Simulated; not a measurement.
## Single-point calculation, with input and output: MoPt

System: MoPt (Pmma, 4 atoms in the cell).
Method: DFT, r2SCAN, plane waves, PAW, no spin polarisation.

The structure derives from a Materials Project entry. Some settings of this run were made unusual or wrong on purpose. Figures and captions count atoms from 1; the log counts them from 0 in places.

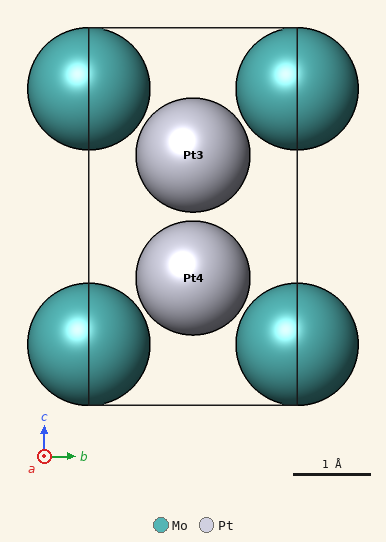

*The structure (spheres-only view of the cell of the calculation, along the a axis; atoms are numbered from 1 in the order of the input). An atom can appear more than once, as a periodic image.*

### The input
```yaml
crystal:
  lattice:
    - [4.4766142177, 0.0, 0.0]
    - [0.0, 2.733734545, 0.0]
    - [0.0, 0.0, 4.958401711]
  atoms:
    - { symbol: Mo, position: [0.25, 0.0, 0.16175037] }
    - { symbol: Mo, position: [0.75, 0.0, 0.83824963] }
    - { symbol: Pt, position: [0.25, 0.5, 0.66272895] }
    - { symbol: Pt, position: [0.75, 0.5, 0.33727105] }
basis:
  ecutwfc: 500
  ecutrho_ratio: 4
kpoints:
  mp_grid: { grid: [8, 12, 8] }
hamiltonian:
  xc: r2scan
scf:
  occupations: { method: gaussian, width: 2.0 }
  max_iter: 80
output:
  forces: true
  stress: true
```

Machine: 4 threads of Arm Neoverse V2, 24 GiB of memory available, shared host.

Run as:
```bash
dft run input.yaml --threads 4 --pin off --max-ram 9216MiB --backend cpu --events-out ev --progress --plain --runs-dir out
```

### The program's output
```
band count auto-derived: 46 (N_el = 64.0; filled up to band 32; 39 by the electrons, moments and atoms)
Engine: dft, aarch64-unknown-linux-gnu
Pseudopotentials: kind: paw
Pseudopotential: Mo, paw, valence charge 14, recommended cutoff 500 eV (meta_gga), Mo.paw
Pseudopotential: Pt, paw, valence charge 18, recommended cutoff 500 eV (meta_gga), Pt.paw
Functional definition: r2SCAN
  parameter k0 = 0.174
  parameter k1 = 0.065
  parameter a1 = 4.9479
  exchange = r2scan_x(k0 = k0, k1 = k1, a1 = a1)
  correlation = r2scan_c
Crystal: 4 atoms, lattice volume = 60.680 Å³
Basis set: ecut = 500 eV, 1503 PW (Γ), exchange–correlation on 144×80×160 points (64 copies of the dense FFT grid, shifted against one another)
Bands: 46, of which v1, the nominal top of the filled ones, is band 32 counted from 1 (31 counted from 0)
Symmetry: 8 space group operations
Space group: Pmma (ITA 51), of the structure as read, at distance tolerance 3.9e-5 Å
k-points: 175 of 768
Non-local potential: Mo, projectors of the file, l = 0: 3, l = 1: 2, l = 2: 2, l = 3: 1
Non-local potential: Pt, projectors of the file, l = 0: 3, l = 1: 2, l = 2: 2, l = 3: 1
PAW form: soft (Blöchl's): semilocal exchange-correlation on the pseudo side does not see the compensation charge
PAW frozen core: Mo, regenerated for the run's functional (the file was generated under x = pbe(κ = 0.804, μ = 0.2195149727645171), c = pbe(β = 0.06672455060314922))
PAW frozen core: Pt, regenerated for the run's functional (the file was generated under x = pbe(κ = 0.804, μ = 0.2195149727645171), c = pbe(β = 0.06672455060314922))
PAW one-centre angular grid: Mo, 590 points (default); XC on 160 Gauss nodes
PAW one-centre angular grid: Pt, 590 points (default); XC on 160 Gauss nodes
Initial density: superposition of atomic densities (neutral atoms: chi_scale 0, normalization atom), corrected by the library's trained network
Initial wavefunctions: pseudopotential atomic-orbital guess
Functional: x = r2scan, c = r2scan; τ floored in thin density (d = 2e-4 eV/Å³)
SCF iter   1: F=—  HF=-35013.152578 eV  |F-HF|=—  |Δ(HF+E_count)|=         —  Δρ=1.68e-2  dr2=1.70e-1  dr2_τ=7.61e-2  ethr=1.77e-3  ⟨swp⟩=5.3  Hψ=28345  notcnv=0
preconditioner: auto → Kerker (q_TF=auto, 2.753 Å⁻¹)  [metal: Δε(μ)=0.009 eV  Ē_g=10.815 eV  σ=2.000 eV  W_gap=0.00  n_scr=20 (ndim 8)  ℏωp=27.0 eV  f_vac=0.000  D(μ)=3.28/eV (n_scr^D=38)]
SCF iter   2: F=—  HF=-35013.172020 eV  |F-HF|=—  |Δ(HF+E_count)|=   1.94e-2  Δρ=7.99e-3  dr2=1.88e-2  dr2_τ=7.98e-3  ethr=2.66e-4  ⟨swp⟩=1.4  Hψ=10083  notcnv=0
SCF iter   3: F=—  HF=-35013.176383 eV  |F-HF|=—  |Δ(HF+E_count)|=   4.36e-3  Δρ=4.51e-3  dr2=5.92e-3  dr2_τ=5.03e-4  ethr=2.94e-5  ⟨swp⟩=1.0  Hψ=7958  notcnv=0
SCF iter   4: F=—  HF=-35013.178799 eV  |F-HF|=—  |Δ(HF+E_count)|=   2.42e-3  Δρ=6.04e-4  dr2=1.41e-4  dr2_τ=2.56e-5  ethr=9.25e-6  ⟨swp⟩=2.0  Hψ=10784  notcnv=0
SCF iter   5: F=—  HF=-35013.178901 eV  |F-HF|=—  |Δ(HF+E_count)|=   1.02e-4  Δρ=1.57e-4  dr2=1.04e-5  dr2_τ=6.01e-7  ethr=2.21e-7  ⟨swp⟩=2.0  Hψ=10986  notcnv=0
SCF iter   6: F=—  HF=-35013.178917 eV  |F-HF|=—  |Δ(HF+E_count)|=   1.56e-5  Δρ=3.34e-5  dr2=4.86e-7  dr2_τ=3.25e-8  ethr=1.62e-8  ⟨swp⟩=2.0  Hψ=12108  notcnv=0
SCF iter   7: F=—  HF=-35013.178918 eV  |F-HF|=—  |Δ(HF+E_count)|=   1.11e-6  Δρ=1.21e-5  dr2=1.39e-7  dr2_τ=7.94e-9  ethr=1.56e-10  ⟨swp⟩=4.2  Hψ=26182  notcnv=0
SCF iter   8: F=-35013.178918 eV  HF=-35013.178918 eV  |F-HF|=2.76e-10  |Δ(HF+E_count)|=   1.01e-7  Δρ=2.62e-6  dr2=4.55e-9  dr2_τ=3.54e-10  ethr=1.56e-10  ⟨swp⟩=4.0  Hψ=24209  notcnv=0
SCF 1 converged in 8 iterations: F = -35013.178918 eV  dr2 = 4.55e-9
  greatest PAW one-centre occupation: 1.000 electrons in one spin orbital (limit 2), on the Pt atom at site 3 (counted from 0), in its partial waves of l = 0
SCF converged after 8 iterations
Free energy (F): -35013.178918 eV
Harris-Foulkes:  -35013.178918 eV  (|F-HF|=2.76e-10)
Internal energy: -35006.582662 eV  (E = F + TS)
E sigma→0 (E₀):  -35009.880790 eV
Entropy (-TS):   -6.596256 eV (-1649.064 meV/atom)
Fermi energy:    22.745286 eV
--- Per-component energies (eV) ---
  E_band       = -421.206983
  E_kinetic    = 2161.852136
  E_local      = -4604.873038  (includes V_loc(G=0)·N_el)
  E_nonlocal   = 688.039637
  E_hartree    = 1666.563199
  E_xc         = -859.377258
  E_vxc        = -1191.276588  (∫ρ·V_xc dr)
  E_paw        = -25394.556816  (= ΣΔE_a)
  E_vpaw       = -885.704821  (= ΣTr[D̂ρ^β])
  E_aug_tail   = 0.000319  (compensation charges beyond the density's cutoff)
  E_vtau       = 77.631215  (kinetic-family band-sum trace: ∫τ·v_τ [+ j·A + Jᵃ·Aᵃ] dr)
  E_ewald      = -8663.325446
  E_core_change = -0.905396  (= ΣΔE_core)
  E_smearing   = -6.596256  (= −TS)
  E_closure    = 0.000000  (closes the sum)
  Σ components = -35013.178918   (vs F -35013.178918, Δ=0.00e0)
--- Forces (eV/Å), atoms counted from 1 ---
  atom   1  Mo    -0.00000000    -0.00000000     0.08237040
  atom   2  Mo     0.00000000     0.00000000    -0.08237040
  atom   3  Pt     0.00000000    -0.00000000     0.26288719
  atom   4  Pt    -0.00000000     0.00000000    -0.26288719
  max |Σ_I F_I| component: 0.00e0 eV/Å
--- Stress (GPa, compression-positive) ---
       14.009186      -0.000000      -0.000000
       -0.000000      13.931388      -0.000000
       -0.000000      -0.000000       6.784133
  P = ⅓ Tr σ = 11.5749 GPa (115.749 kbar)
```

### What the run reported

- outcome: converged
- space group (tolerance 0.01 Å): Pmma (51)
- electrons treated: 64
- free energy: −35013.1789 eV
- Fermi energy: 22.745 eV
- pressure: 11.57 GPa
- largest force (length of the vector): 0.263 eV/Å
- wall time: 14 s (CPU time 53 s)
- peak memory: 0.78 GiB

This input holds a deliberate fault: a smearing of electronvolts (`scf.occupations`). So wide a smearing fills empty bands and washes out gaps and moments. The program still converged, but the numbers can't be taken as results for the intended system.
